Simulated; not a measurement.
# Structure of RbPbCl₃

RbPbCl₃ (space group Cmcm, No. 63), with a = 4.332 Å, b = 14.399 Å and c = 10.774 Å. This is the relaxed structure, by PBE.

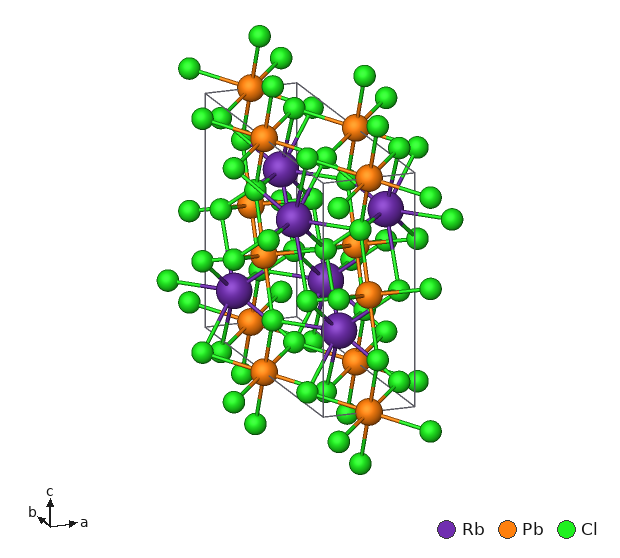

The frame is the conventional cell. Atoms beyond the cell are drawn where they complete the neighbours of those inside.

**How many Cl atoms surround each Rb, and how far away?** Eight Cl, two at 3.30 Å and six at 3.48–3.67 Å.

**By how many Cl atoms is Pb surrounded, and in which shape?** Six Cl, at the corners of an octahedron, 2.90–2.95 Å away.

The run says nothing on whether this crystal structure is the stable one.

Measured cost: 67 s on 1 thread of AMD EPYC 9R45 (Zen 5), shared host (cell relaxation, PBE, RbPbCl3, 10 atoms, k-mesh 7×3×4, cutoff 420 eV).
